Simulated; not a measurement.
**Run report: EuBi3, single-point calculation**

EuBi3 (R-3m, 4 atoms in the cell), computed with DFT LDA+U, spin-orbit coupling, plane waves, PAW, Ueff = 4 eV on Eu f.

The structure derives from a Materials Project entry. It belongs to a series of runs on one base structure; here: spin-orbit coupling, moments along [0, 0, 1].

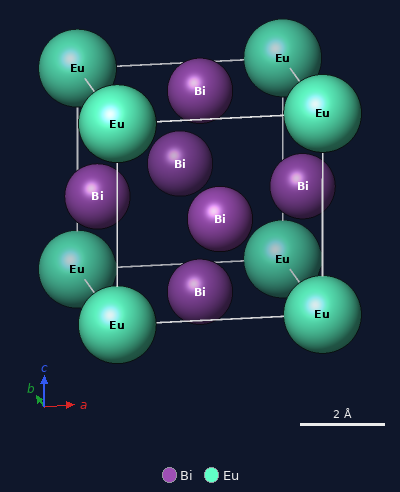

Figure 1. The input geometry (spheres-only view of the cell of the calculation, seen slightly off an axis). An atom can appear more than once, as a periodic image.

## The input
```yaml
crystal:
  lattice:
    - [3.5388635355, 2.0431638148, 2.8800263126]
    - [-3.5388635355, 2.0431638148, 2.8800263126]
    - [0.0, -4.0863276297, 2.8800263126]
  atoms:
    - { symbol: Bi, position: [0.0, 0.5, 0.5] }
    - { symbol: Bi, position: [0.5, 0.5, 0.0] }
    - { symbol: Bi, position: [0.5, 0.0, 0.5] }
    - { symbol: Eu, position: [0.0, 0.0, 0.0], spin: 7.63, spin_axis: [0.0, 0.0, 1.0] }
basis:
  ecutwfc: 420
  ecutrho_ratio: 4
kpoints:
  mp_grid: { grid: [6, 6, 6] }
hamiltonian:
  xc: lda
  hubbard: { sites: [{ species: Eu, l: f, u_eff: 4.0 }] }
scf:
  occupations: { method: gaussian, width: 0.05 }
  lower_state_search: "off"
  convergence: { dr2_threshold: 1.0e-09 }
output:
  forces: true
  stress: true
  eigenvalues: true
  populations: true
  hubbard: { sites: [{ species: Eu, l: f }] }
magnetization:
  noncollinear: true
  spin_orbit: true
checkpoint:
  read: start.run
  write: ck
  compress: false
  write_wavefunctions: false
  write_every: 100000
```

Hardware: 4 threads of Arm Neoverse V2, 24 GiB of memory available, shared host.

Command:
```bash
dft run input.yaml --threads 4 --pin off --max-ram 9216MiB --backend cpu --events-out ev --progress --plain --runs-dir out
```

## Log
```
Warning: output.stress: scf.convergence.dr2_threshold = 1e-9 eV is looser than the 4e-10 eV advised for a printed stress (1e-10 eV for each atom of the cell: 4). What an SCF threshold leaves in a stress goes as its square root, and in the free energy as the threshold itself, and one threshold admits the most on a small cell: of the crystals measured, under no hybrid functional and no lock of the moments, on runs that ended without the residual-converged pass, on stresses that held no estimate of that error, the worst erred by over 100 MPa in a component at 1e-7 eV an atom and by under 5 at 1e-10. Set scf.convergence.dr2_threshold to 4e-10 eV or tighter. The threshold is an SCF's pass mark: one that does not reach it within its budget of iterations ends unconverged, or closes short of it on a stop that the run arms, and scf.convergence.dr2_threshold's page says what that costs each kind of run
Warning: checkpoint.read: spin treatment differs: saved collinear, current noncollinear; the saved charge density seeds this run and the saved magnetisation is carried along the axis that this deck's starting moments share; the saved density holds an absolute magnetisation of 7.1e0 μB; saved orbitals are not carried; the saved PAW projector densities are carried along that axis; the saved DFT+U occupations are carried along that axis
Bi: projections on atomic orbitals take those of the free atom [Xe 4f14] 5d10 6s2 6p3, of charge +0.00 (hamiltonian.pseudopotentials.projection_atoms); the dataset's partial waves leave at most 2.9e-6 of an orbital's norm unspanned inside its sphere
Eu: projections on atomic orbitals take those of the free atom [Kr 4d10] 4f7 5s2 5p6 5d0 6s2, of charge +0.00 (hamiltonian.pseudopotentials.projection_atoms); the dataset's partial waves leave at most 9.9e-4 of an orbital's norm unspanned inside its sphere
Engine: dft, aarch64-unknown-linux-gnu
Pseudopotentials: kind: paw_fr
Pseudopotential: Bi, paw_fr, valence charge 15, recommended cutoff 420 eV (normal), Bi.paw#standard-fr
Pseudopotential: Eu, paw_fr, valence charge 17, recommended cutoff 420 eV (normal), Eu.paw#standard-fr
Functional definition: SPW92
  exchange = slater_x
  correlation = pw_c
Crystal: 4 atoms, lattice volume = 124.944 Å³
Basis set: ecut = 420 eV, 2469 PW (Γ)
Bands: 76, of which v1, the nominal top of the filled ones, is band 62 counted from 1 (61 counted from 0)
Symmetry: 6 space group operations + 6 with time reversal
Magnetic group: BNS 166.101 (UNI 1331), of the structure as read, at distance tolerance 5.0e-5 Å
k-points: 32 of 216 (time reversal used)
Projection manifold: j_resolved (fully-relativistic pseudo-atomic orbitals)
Non-local potential: Bi, projectors of the file, l = 0: 2, l = 1: 4, l = 2: 4, l = 3: 4
Non-local potential: Eu, projectors of the file, l = 0: 3, l = 1: 4, l = 2: 4, l = 3: 6
PAW form: soft (Blöchl's): semilocal exchange-correlation on the pseudo side does not see the compensation charge
PAW frozen core: Bi, regenerated for the run's functional, and the local potential with it (the file was generated under x = pbe(κ = 0.804, μ = 0.2195149727645171), c = pbe(β = 0.06672455060314922))
PAW frozen core: Eu, regenerated for the run's functional, and the local potential with it (the file was generated under x = pbe(κ = 0.804, μ = 0.2195149727645171), c = pbe(β = 0.06672455060314922))
PAW one-centre angular grid: Bi, 590 points (default); XC on 64 Gauss nodes
PAW one-centre angular grid: Eu, 590 points (default); XC on 64 Gauss nodes
Initial density: read from a saved state, or passed on in memory by an earlier SCF of this step, an earlier step, the calling program or the single point that the run made first
Starting moments: Σ|m| = 7.63 μB on 1 of 4 sites; this step starts from the density that it was given
Initial wavefunctions: pseudopotential atomic-orbital guess
Functional: x = slater, c = lda
iter 1 solved again at ethr=9.78e-5 eV; its pass at ethr=3.10e-3 eV (dr2=6.06e-2 eV) is discarded
SCF iter   1: F=—  HF=-44953.712833 eV  |F-HF|=—  |Δ(HF+E_count)|=         —  Δρ=6.62e-3  dr2=6.20e-2  dr2_m=1.02e-3  ethr=9.78e-5  |M|=6.99e0 ∫|m|=7.08e0 μB  |m|>n=0.0e0 m-floor=0.0e0 τ_xc=1.5e-28  β_m=0.30  ⟨swp⟩=3.9  Hψ=15396  notcnv=0  defer=1
preconditioner: auto → Resta (q_TF=auto, 2.428 Å⁻¹)  ε∞=3.2  [insulator: Δε(μ)=0.091 eV  Ē_g=17.267 eV  σ=0.050 eV  W_gap=0.52  n_scr=26 (ndim 8)  ℏωp=25.7 eV  f_vac=0.000  D(μ)=0.78/eV (n_scr^D=0)  ε∞_Penn≈3.2]
spin=Noncollinear: Resta preconditioning applied to the charge; magnetization (m_x, m_y, m_z) channels mix plain (no charge-response kernel on spin).
SCF iter   2: F=—  HF=-44953.716033 eV  |F-HF|=—  |Δ(HF+E_count)|=   3.20e-3  Δρ=4.73e-3  dr2=3.26e-2  dr2_m=5.92e-4  ethr=9.78e-5  |M|=6.99e0 ∫|m|=7.08e0 μB  |m|>n=0.0e0 m-floor=0.0e0 τ_xc=1.4e-20  β_m=0.65  ⟨swp⟩=2.0  Hψ=2738  notcnv=0  defer=1
SCF iter   3: F=—  HF=-44953.732393 eV  |F-HF|=—  |Δ(HF+E_count)|=   1.64e-2  Δρ=1.48e-3  dr2=4.37e-4  dr2_m=6.37e-4  ethr=5.25e-5  |M|=6.98e0 ∫|m|=7.07e0 μB  |m|>n=0.0e0 m-floor=0.0e0 τ_xc=6.9e-20  β_m=0.82  ⟨swp⟩=3.6  Hψ=4911  notcnv=0  defer=1
SCF iter   4: F=—  HF=-44953.734899 eV  |F-HF|=—  |Δ(HF+E_count)|=   2.51e-3  Δρ=1.05e-3  dr2=1.31e-3  dr2_m=4.92e-5  ethr=7.04e-7  |M|=6.98e0 ∫|m|=7.08e0 μB  |m|>n=0.0e0 m-floor=0.0e0 τ_xc=9.0e-20  β_m=0.77  ⟨swp⟩=3.0  Hψ=5895  notcnv=0  defer=1
SCF iter   5: F=—  HF=-44953.735102 eV  |F-HF|=—  |Δ(HF+E_count)|=   2.03e-4  Δρ=2.55e-4  dr2=6.37e-5  dr2_m=2.15e-5  ethr=7.04e-7  |M|=6.97e0 ∫|m|=7.07e0 μB  |m|>n=0.0e0 m-floor=0.0e0 τ_xc=1.1e-19  β_m=0.78  ⟨swp⟩=2.4  Hψ=4658  notcnv=0  defer=1
SCF iter   6: F=—  HF=-44953.735225 eV  |F-HF|=—  |Δ(HF+E_count)|=   1.23e-4  Δρ=1.22e-4  dr2=7.15e-6  dr2_m=6.12e-6  ethr=1.03e-7  |M|=6.97e0 ∫|m|=7.07e0 μB  |m|>n=0.0e0 m-floor=0.0e0 τ_xc=1.2e-19  β_m=0.86  ⟨swp⟩=2.5  Hψ=4494  notcnv=0  defer=1
SCF iter   7: F=—  HF=-44953.735305 eV  |F-HF|=—  |Δ(HF+E_count)|=   7.96e-5  Δρ=3.18e-5  dr2=2.36e-7  dr2_m=6.31e-7  ethr=1.15e-8  |M|=6.97e0 ∫|m|=7.07e0 μB  |m|>n=0.0e0 m-floor=0.0e0 τ_xc=1.3e-19  β_m=0.93  ⟨swp⟩=3.0  Hψ=4613  notcnv=0  defer=1
SCF iter   8: F=—  HF=-44953.735352 eV  |F-HF|=—  |Δ(HF+E_count)|=   4.71e-5  Δρ=1.15e-5  dr2=5.06e-8  dr2_m=8.00e-8  ethr=3.81e-10  |M|=6.97e0 ∫|m|=7.07e0 μB  |m|>n=0.0e0 m-floor=0.0e0 τ_xc=1.4e-19  β_m=0.97  ⟨swp⟩=3.3  Hψ=5874  notcnv=0  defer=3
SCF iter   9: F=—  HF=-44953.735352 eV  |F-HF|=—  |Δ(HF+E_count)|=   3.34e-7  Δρ=4.50e-6  dr2=2.09e-8  dr2_m=2.27e-9  ethr=8.17e-11  |M|=6.97e0 ∫|m|=7.07e0 μB  |m|>n=0.0e0 m-floor=0.0e0 τ_xc=1.5e-19  β_m=0.98  ⟨swp⟩=3.1  Hψ=4825  notcnv=0  defer=3
iter 10 met the thresholds in force, and the SCF goes on: an eigenvalue changes by 0.06 meV, over its tolerance of 0.05 meV (output.eigenvalues, Limitations)
SCF iter  10: F=-44953.735352 eV  HF=-44953.735352 eV  |F-HF|=1.38e-10  |Δ(HF+E_count)|=   5.56e-9  Δρ=4.22e-7  dr2=4.20e-10  dr2_m=4.43e-11  ethr=1.61e-12  |M|=6.97e0 ∫|m|=7.07e0 μB  |m|>n=0.0e0 m-floor=0.0e0 τ_xc=1.5e-19  β_m=0.90  ⟨swp⟩=8.2  Hψ=15188  notcnv=0
SCF iter  11: F=-44953.735352 eV  HF=-44953.735352 eV  |F-HF|=1.46e-11  |Δ(HF+E_count)|=  6.55e-11  Δρ=1.79e-7  dr2=4.19e-11  dr2_m=5.06e-12  ethr=1.00e-12  |M|=6.97e0 ∫|m|=7.07e0 μB  |m|>n=0.0e0 m-floor=0.0e0 τ_xc=1.5e-19  ⟨swp⟩=3.2  Hψ=9501  notcnv=0
SCF 1 converged in 11 iterations: F = -44953.735352 eV  dr2 = 4.19e-11
  greatest PAW one-centre occupation: 0.988 electrons in one spin orbital (limit 2), on the Eu atom at site 3 (counted from 0), in its partial waves of l = 0
```

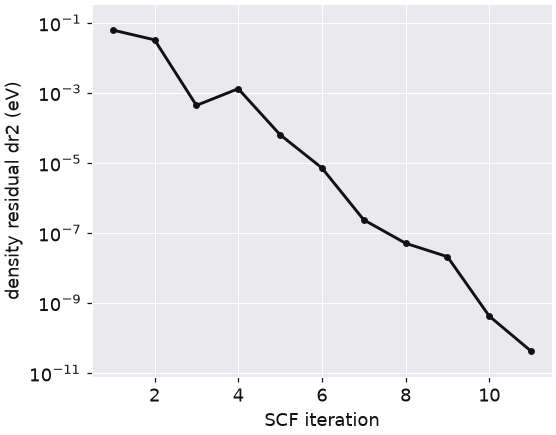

Figure 2. Convergence of the self-consistent field: density residual dr2 against the SCF iteration. The residual comes down, with one marked jump up, by a factor of about 3, at step 4.

```
SCF converged after 11 iterations
an eigenvalue changed by more than its tolerance at an iteration that met the thresholds in force, so the SCF went on 1 time: the last check found none over its tolerance
Magnetization: |M| = 6.9681 μB,  M = (+0.0000, -0.0000, +6.9681) μB
Absolute magnetization: 7.0669 μB (∫|m|, with the PAW one-centre terms)
  site 0: m = (+0.0015, +0.0009, -0.0082) μB, |m| = 0.0084 μB  (R = 1.46 Å)
  site 1: m = (-0.0000, -0.0017, -0.0082) μB, |m| = 0.0084 μB  (R = 1.46 Å)
  site 2: m = (-0.0015, +0.0009, -0.0082) μB, |m| = 0.0084 μB  (R = 1.46 Å)
  site 3: m = (-0.0000, -0.0000, +6.8896) μB, |m| = 6.8896 μB  (R = 1.46 Å)
Free energy (F): -44953.735352 eV
Harris-Foulkes:  -44953.735352 eV  (|F-HF|=1.46e-11)
Internal energy: -44953.734295 eV  (E = F + TS)
E sigma→0 (E₀):  -44953.734824 eV
Entropy (-TS):   -0.001057 eV (-0.264 meV/atom)
Fermi energy:    11.559533 eV
--- Per-component energies (eV) ---
  E_band       = -245.891828
  E_kinetic    = 1267.072732
  E_local      = -6133.899779  (includes V_loc(G=0)·N_el)
  E_nonlocal   = 2178.914780
  E_hartree    = 2099.011729
  E_xc         = -628.646496
  E_vxc        = -637.747866  (∫ρ·V_xc dr)
  E_hubbard    = 0.129484  (on-site DFT+U / exact-exchange correction)
  E_vhub       = -13.665003  (the Hubbard potential's part of the band-sum identity)
  E_paw        = -37382.285729  (= ΣΔE_a)
  E_vpaw       = -1104.588498  (= ΣTr[D̂ρ^β])
  E_aug_tail   = -0.001380  (compensation charges beyond the density's cutoff)
  E_ewald      = -6355.242989
  E_core_change = 1.213354  (= ΣΔE_core)
  E_smearing   = -0.001057  (= −TS)
  E_closure    = -0.000000  (closes the sum)
  Σ components = -44953.735352   (vs F -44953.735352, Δ=0.00e0)
--- Hubbard shell moments (per corrected site; Tr N, ν in electrons; μ in μ_B) ---
  shell 0: Tr N=6.9620  μ_S=(-0.0000, -0.0000, +6.8912)  μ_L=(-0.0000, -0.0000, +0.0128)  μ=(-0.0000, -0.0000, +6.9040)  ν=0.2074 along (-0.000, -0.000, +1.000)
--- Forces (eV/Å), atoms counted from 1 ---
  atom   1  Bi    -0.00000000     0.00000000     0.00000000
  atom   2  Bi     0.00000000     0.00000000     0.00000000
  atom   3  Bi     0.00000000     0.00000000     0.00000000
  atom   4  Eu    -0.00000000     0.00000000     0.00000000
  max |Σ_I F_I| component: 6.23e-19 eV/Å
--- Stress (GPa, compression-positive) ---
       -2.576825       0.000000       0.000000
        0.000000      -2.576825      -0.000000
        0.000000      -0.000000      -2.496050
  P = ⅓ Tr σ = -2.5499 GPa (-25.499 kbar)
--- Band table (eV; the first three rows and the last of 32) ---
  k-point 0: bands = ["-29.2989", "-26.3612", "-12.5864", "-12.5862", "-12.5862", "-12.5853", "-12.5474", "-12.5473", "-12.5325", "-12.5317", "-12.5201", "-12.5201", "-12.5193", "-12.5192", "-10.4192", "-9.7250", "-9.6132", "-9.6124", "-9.6106", "-9.6093", "-9.6091", "-9.6085", "-9.5783", "-9.5771", "-9.5356", "-9.5348", "-9.5346", "-9.5337", "-9.4706", "-9.4699", "-9.4697", "-9.4686", "-9.4674", "-9.4663", "-7.0938", "-6.0455", "-5.4490", "-4.9731", "-1.1029", "-1.0841", "2.1658", "2.1660", "2.1694", "2.1694", "7.5692", "7.6047", "7.6347", "7.6532", "8.3685", "8.4066", "9.6840", "9.8106", "9.8273", "10.0323", "10.0356", "10.2782", "10.2889", "11.7045", "11.7566", "11.8580", "11.9960", "12.7058", "12.7129", "12.7808", "12.8014", "12.8665", "13.0857", "13.0880", "13.0976", "13.5469", "13.5527", "13.6070", "13.6211", "13.6311", "14.2136", "14.2261"]
  k-point 1: bands = ["-29.2988", "-26.3610", "-12.5857", "-12.5852", "-12.5834", "-12.5827", "-12.5493", "-12.5493", "-12.5319", "-12.5310", "-12.5210", "-12.5207", "-12.5201", "-12.5198", "-10.4256", "-9.7550", "-9.6116", "-9.6101", "-9.6030", "-9.6024", "-9.6020", "-9.5954", "-9.5769", "-9.5728", "-9.5320", "-9.5313", "-9.5308", "-9.5209", "-9.4803", "-9.4793", "-9.4760", "-9.4740", "-9.4719", "-9.4702", "-7.0945", "-6.0480", "-5.4531", "-4.9781", "-0.9500", "-0.9229", "1.8600", "1.8725", "2.1921", "2.1991", "7.6242", "7.6680", "7.8278", "7.8696", "8.5080", "8.5486", "9.6820", "9.8028", "9.8269", "10.0186", "10.0297", "10.2598", "10.2783", "11.0515", "11.1258", "11.2127", "11.3294", "11.9839", "12.0357", "12.3204", "12.3386", "13.1629", "13.3958", "13.4537", "13.6388", "13.8073", "14.2683", "14.3432", "14.3820", "14.4606", "14.5122", "14.6551"]
  k-point 2: bands = ["-29.2986", "-26.3607", "-12.5844", "-12.5838", "-12.5758", "-12.5752", "-12.5549", "-12.5548", "-12.5300", "-12.5291", "-12.5233", "-12.5225", "-12.5218", "-12.5208", "-10.4383", "-9.7976", "-9.6110", "-9.6093", "-9.5900", "-9.5795", "-9.5787", "-9.5770", "-9.5735", "-9.5687", "-9.5248", "-9.5228", "-9.5217", "-9.5069", "-9.5059", "-9.5007", "-9.4899", "-9.4855", "-9.4829", "-9.4716", "-7.0960", "-6.0532", "-5.4615", "-4.9863", "-0.5279", "-0.4824", "1.1651", "1.1897", "2.2463", "2.2611", "7.6888", "7.7178", "8.4192", "8.4539", "8.8554", "8.9131", "9.6692", "9.7646", "9.8131", "9.9338", "10.0112", "10.1098", "10.2087", "10.2666", "10.3193", "10.3888", "10.5490", "11.4368", "11.4740", "11.7437", "11.7520", "12.8455", "12.9100", "13.7105", "14.0119", "14.0354", "14.1518", "14.3767", "14.5736", "14.9127", "15.1407", "15.9785"]
  k-point 31: bands = ["-29.2979", "-26.3596", "-12.5825", "-12.5821", "-12.5818", "-12.5812", "-12.5497", "-12.5489", "-12.5339", "-12.5333", "-12.5332", "-12.5332", "-12.5033", "-12.5029", "-10.4312", "-9.7387", "-9.6277", "-9.6266", "-9.5957", "-9.5950", "-9.5612", "-9.5610", "-9.5605", "-9.5602", "-9.5421", "-9.5409", "-9.5400", "-9.5397", "-9.5198", "-9.5186", "-9.4707", "-9.4706", "-9.4702", "-9.4695", "-7.1214", "-6.0791", "-5.4873", "-5.0162", "1.0351", "1.0392", "1.0395", "1.0440", "1.0619", "1.0665", "6.2781", "6.2961", "7.4493", "7.5002", "7.5446", "7.5920", "8.1725", "8.2153", "9.7533", "9.8306", "9.9160", "10.0367", "10.1001", "10.1965", "10.3156", "12.5640", "12.9926", "13.8411", "13.8927", "14.3775", "14.3911", "14.4027", "14.4426", "14.6429", "14.6963", "14.7101", "14.8093", "14.8396", "15.4685", "15.5052", "15.5141", "15.6828"]
Occupation matrices written to [file]
--- Löwdin populations: 4 sites ---
  site symbol       q [e]
     0     Bi     14.9509
     1     Bi     14.9509
     2     Bi     14.9509
     3     Eu     17.0441
  spilling = 0.001667 (of n_electrons = 62.000000)
--- Occupation matrices: 1 shell (run DFT+U table (all-electron-ortho-atomic); ε = 2.04e-4) ---
  Eu3 f_4F: site group D3d (-3m)
  Eu3 f_4F spinor Tr n = 6.9620  λ = 0.001 0.001 0.001 0.001 0.003 0.003 0.003 0.988 0.988 0.989 0.995 0.996 0.996 0.997  [4× z3 0.25 (T1u 0.75) E1/2u(0.75) | 3× x(x2-3y2) 0.33 (T2u 0.99) E1/2u(0.67) | xz2 0.39 (T2u 0.99) E1/2u(1.00) | x(x2-3y2) 0.99 (T2u 0.99) E1/2u(1.00) | xz2 0.43 (T2u 0.99) E3/2u(1.00) | z3 0.67 (A2u 0.98) E1/2u(1.00) | z(x2-y2) 0.39 (T1u 0.99) E1/2u(1.00) | y(3x2-y2) 0.66 (T1u 0.98) E1/2u(1.00) | z(x2-y2) 0.43 (T1u 1.00) E3/2u(1.00)]
  Tr n, λ and their labels are of the run-group-symmetrised matrices; stabiliser: 12 of 24 elements of G0×{1,Θ} (closed), max defect 3.2e-15 at τ = 4.3e-5
```

## File populations.tsv
```
# site	symbol	l	j	q
# orbitals = lowdin
# n_electrons = 62.000000
# spilling = 0.001667
# projection_atom_Bi: [Xe 4f14] 5d10 6s2 6p3
# projection_atom_Eu: [Kr 4d10] 4f7 5s2 5p6 5d0 6s2
0	Bi	0_6S	0.5	1.825111
0	Bi	1_6P	0.5	1.351264
0	Bi	1_6P	1.5	1.780215
0	Bi	2_5D	1.5	3.998141
0	Bi	2_5D	2.5	5.996119
1	Bi	0_6S	0.5	1.825111
1	Bi	1_6P	0.5	1.351264
1	Bi	1_6P	1.5	1.780215
1	Bi	2_5D	1.5	3.998141
1	Bi	2_5D	2.5	5.996119
2	Bi	0_6S	0.5	1.825111
2	Bi	1_6P	0.5	1.351264
2	Bi	1_6P	1.5	1.780215
2	Bi	2_5D	1.5	3.998141
2	Bi	2_5D	2.5	5.996119
3	Eu	0_5S	0.5	1.973629
3	Eu	0_6S	0.5	0.407659
3	Eu	1_5P	0.5	1.995851
3	Eu	1_5P	1.5	3.984949
3	Eu	2_5D	1.5	0.751545
3	Eu	2_5D	2.5	0.960860
3	Eu	3_4F	2.5	3.302371
3	Eu	3_4F	3.5	3.667230
```

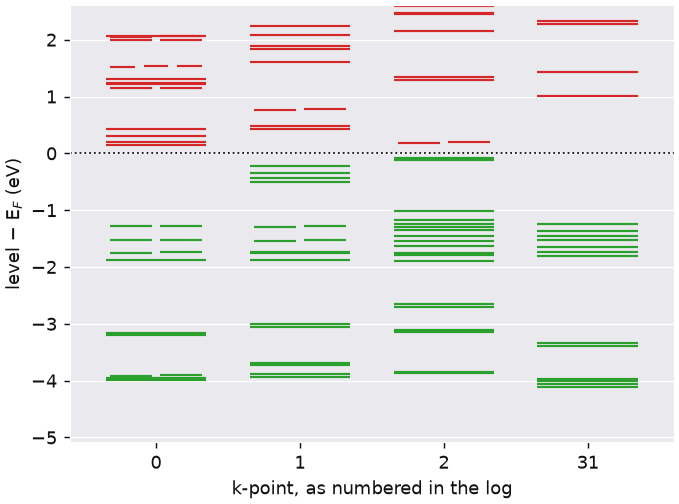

Figure 3. Kohn–Sham levels near the Fermi level (dotted) at the few k-points that the log prints; levels within 0.02 eV of each other stand side by side. The system is metallic on the full mesh.

## Summary

- outcome: converged
- space group (tolerance 0.01 Å): R-3m (166)
- electrons treated: 62
- free energy: −44953.7354 eV
- Fermi energy: 11.560 eV
- gap on the k-point mesh: none (metallic)
- net moment of the cell: 6.97 μB
- integrated absolute moment: 7.07 μB
- pressure: −2.55 GPa
- largest force (length of the vector): under 0.001 eV/Å
- wall time: 46 s (CPU time 3 min)
- peak memory: 1.7 GiB

## Remarks

The program warns: the SCF threshold is looser than advised for the printed stress.
